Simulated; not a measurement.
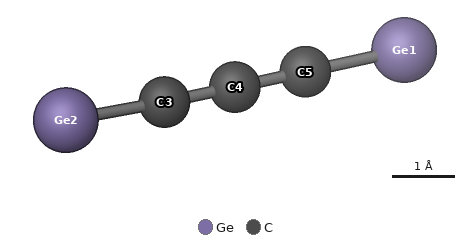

Fig. 1: The starting structure (ball-and-stick view, seen at a tilt; atoms are numbered from 1 in the order of the input). Sticks mark near contacts. Bond lengths as drawn: C–C 1.28 Å and C–Ge 1.79 Å.

## Run report: C₃Ge₂, geometry relaxation

C₃Ge₂, computed with RKS PBE-D4/def2-SVP.

The geometry: GFN2-xTB start. Figures and captions count atoms from 1; the log counts them from 0 in places.

Input
```yaml
crystal:
  periodic: [false, false, false]
  atoms:
    - {symbol: Ge, position_ang: [-1.622970, -2.386000, 1.046600]}
    - {symbol: Ge, position_ang: [1.624610, 2.400600, -1.008750]}
    - {symbol: C, position_ang: [0.669930, 0.999330, -0.447620]}
    - {symbol: C, position_ang: [-0.000220, -0.006170, -0.015230]}
    - {symbol: C, position_ang: [-0.671350, -1.007770, 0.425010]}
basis:
  gaussian: {orbitals: def2-SVP}
hamiltonian: {xc: pbe, dispersion: d4}
scf: {lower_state_search: "off"}
output: {orbitals: {seedname: orbitals}}
relax: {f_tol: 0.02, max_steps: 100}
```

Launch command:
```bash
dft run in.yaml --threads 4 --pin off --events-out ev --progress --plain --max-ram 4787MiB
```

What the program printed
```
Functional definition: PBE
  name "PBE"
  cite "Perdew, Burke & Ernzerhof, Phys. Rev. Lett. 77, 3865 (1996) doi:10.1103/PhysRevLett.77.3865"
  parent pbe
  parameter kappa = 0.804
  parameter beta = 0.06672455060314922
  exchange = pbe_x(kappa = kappa, mu = beta*pi^2/3)
  correlation = pbe_c(beta = beta)
these checks for a lower state are left out or cut short: stability, starts, cluster_reference, orbital_swaps, neighbouring_geometries, increment
1176 factors; their error is unknown
mean field evaluation 1: about -116082.8941 eV, gradient 8.6e1 eV
mean field evaluation 2: about -115839.3325 eV, gradient 2.3e2 eV
mean field evaluation 4: about -116100.3468 eV, gradient 4.6e1 eV
mean field evaluation 8: about -116106.5757 eV, gradient 1.9e0 eV
mean field evaluation 16: about -116106.5114 eV, gradient 5.5e-4 eV
mean field -116106.51143267 eV, -4266.8355953306 hartree, gradient 1.3e-6 eV, S^2 0.000000; 0 other end points of the search recorded, 0 dependent functions left out
the calculation of the forces begins
reference -116106.51146564 eV, -4266.8355965423 hartree; 41, 41 occupied and 65, 65 virtual orbitals, 1176 factors
relax step   1: F+E_penalty+E_count = -116106.68005963 eV  Δ(F+E_penalty+E_count) = +0.000e0 eV  max|allowed force component| = 9.803e-1 eV/Å  Δτ_max = 0.0000 Å  (19 SCF iters, accepted)
these checks for a lower state are left out or cut short: stability, starts, cluster_reference, orbital_swaps, neighbouring_geometries, increment
1176 factors; their error is unknown
mean field -116106.54105803 eV, -4266.8366840424 hartree, gradient 1.3e-6 eV, S^2 0.000000; 0 other end points of the search recorded, 0 dependent functions left out
the calculation of the forces begins
reference -116106.54109107 eV, -4266.8366852567 hartree; 41, 41 occupied and 65, 65 virtual orbitals, 1176 factors
relax step   2: F+E_penalty+E_count = -116106.70833048 eV  Δ(F+E_penalty+E_count) = -2.827e-2 eV  max|allowed force component| = 9.673e-2 eV/Å  Δτ_max = 0.0213 Å  (22 SCF iters, accepted)
these checks for a lower state are left out or cut short: stability, starts, cluster_reference, orbital_swaps, neighbouring_geometries, increment
1176 factors; their error is unknown
mean field evaluation 32: about -116106.5421 eV, gradient 6.1e-2 eV
mean field -116106.54206793 eV, -4266.8367211555 hartree, gradient 1.6e-6 eV, S^2 0.000000; 0 other end points of the search recorded, 0 dependent functions left out
the calculation of the forces begins
reference -116106.54210098 eV, -4266.8367223701 hartree; 41, 41 occupied and 65, 65 virtual orbitals, 1176 factors
relax step   3: F+E_penalty+E_count = -116106.70907036 eV  Δ(F+E_penalty+E_count) = -7.399e-4 eV  max|allowed force component| = 1.436e-2 eV/Å  Δτ_max = 0.0056 Å  (23 SCF iters, accepted)
```

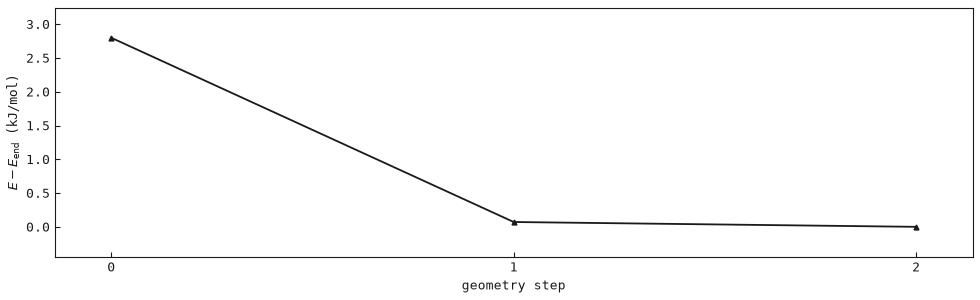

Fig. 2: Progress of the relaxation, step by step (the first geometry is step 0 here and step 1 in the log).

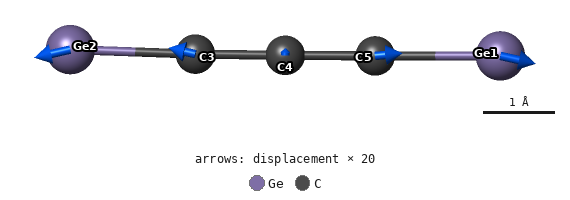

Fig. 3: The starting structure with the displacements as blue arrows, magnified 20 times (ball-and-stick view, seen at a tilt). The two geometries are laid on each other by the best rigid fit. The largest move after the best rigid fit is that of Ge2, 0.026 Å. Largest moves by element: Ge 0.026 Å, C 0.020 Å. Among the contacts that change: C3–C4 1.283 → 1.303 Å, Ge1–C5 1.786 → 1.792 Å. The energy falls by 2.80 kJ/mol in 2 geometry steps. Largest force component: 0.98 eV/Å at the start, 0.014 eV/Å at the end. (Atoms are counted from 1 in the order of the input.)

```
Total energy: -116106.70910341 eV, -4266.8428595964 hartree
Atom 0 at    -1.635956    -2.408109     1.050294 Å, force    -0.002292    -0.012066     0.001773 eV/Å
Atom 1 at     1.637284     2.418749    -1.023192 Å, force     0.001847     0.008742    -0.012439 eV/Å
Atom 2 at     0.681863     1.015047    -0.450034 Å, force     0.005905    -0.012127     0.014356 eV/Å
Atom 3 at    -0.000229    -0.004288    -0.010393 Å, force    -0.003261     0.004409     0.004517 eV/Å
Atom 4 at    -0.682962    -1.021410     0.433334 Å, force    -0.002200     0.011042    -0.008207 eV/Å
Dipole moment:     0.000535     0.002792     0.007333 e Å
Checks for a lower state left out: stability, starts, cluster_reference, orbital_swaps, neighbouring_geometries, increment
```

Trajectory as extended XYZ (Å, eV, eV/Å), 3 frames, from step=1 to step=3
```
5
Properties=species:S:1:pos:R:3:forces:R:3 step=1 energy=-116106.68006
Ge   -1.6230   -2.3860    1.0466   -0.0929  -0.1463   0.0608
Ge    1.6246    2.4006   -1.0088    0.0997   0.1545  -0.0742
C     0.6699    0.9993   -0.4476    0.6682   0.9742  -0.4169
C    -0.0002   -0.0062   -0.0152   -0.0096  -0.0020   0.0116
C    -0.6714   -1.0078    0.4250   -0.6653  -0.9803   0.4187
5
Properties=species:S:1:pos:R:3:forces:R:3 step=2 energy=-116106.70833
Ge   -1.6338   -2.4034    1.0512   -0.0286  -0.0516   0.0188
Ge    1.6353    2.4161   -1.0187    0.0302   0.0514  -0.0311
C     0.6796    1.0127   -0.4513    0.0776   0.0915  -0.0327
C    -0.0002   -0.0053   -0.0128   -0.0049   0.0054   0.0097
C    -0.6808   -1.0201    0.4316   -0.0744  -0.0967   0.0353
5
Properties=species:S:1:pos:R:3:forces:R:3 step=3 energy=-116106.70907
Ge   -1.6360   -2.4081    1.0503   -0.0023  -0.0121   0.0018
Ge    1.6373    2.4187   -1.0232    0.0018   0.0087  -0.0124
C     0.6819    1.0150   -0.4500    0.0059  -0.0121   0.0144
C    -0.0002   -0.0043   -0.0104   -0.0033   0.0044   0.0045
C    -0.6830   -1.0214    0.4333   -0.0022   0.0110  -0.0082
```

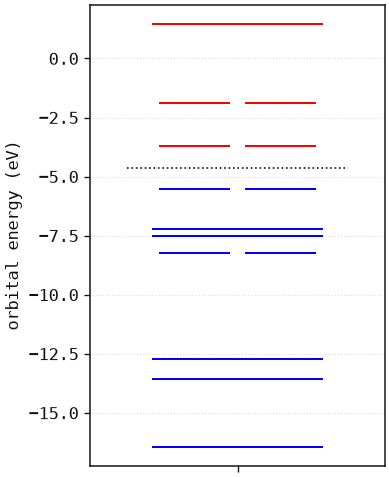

Fig. 4: Orbital energies near the frontier; the dotted line parts filled from empty levels, and levels within 0.02 eV of each other stand side by side. Highest filled −5.54 eV, lowest empty −3.70 eV, 1.84 eV apart.

Summary

```json
{"quantity": "outcome", "value": "converged"}
{"quantity": "total energy", "value": "−116106.7091 eV"}
{"quantity": "mean-field energy", "value": "−116106.5421 eV"}
{"quantity": "dispersion energy", "value": "−0.1670 eV"}
{"quantity": "HOMO", "value": "−5.54 eV"}
{"quantity": "LUMO", "value": "−3.70 eV"}
{"quantity": "largest force (length of the vector) at the end", "value": "0.020 eV/Å"}
{"quantity": "dipole moment", "value": "0.04 D"}
{"quantity": "hardware", "value": "4 threads of Arm Neoverse V2, 23 GiB of memory available, shared host"}
{"quantity": "wall time", "value": "1.6 s (CPU time 5.7 s)"}
{"quantity": "peak memory", "value": "0.15 GiB"}
```
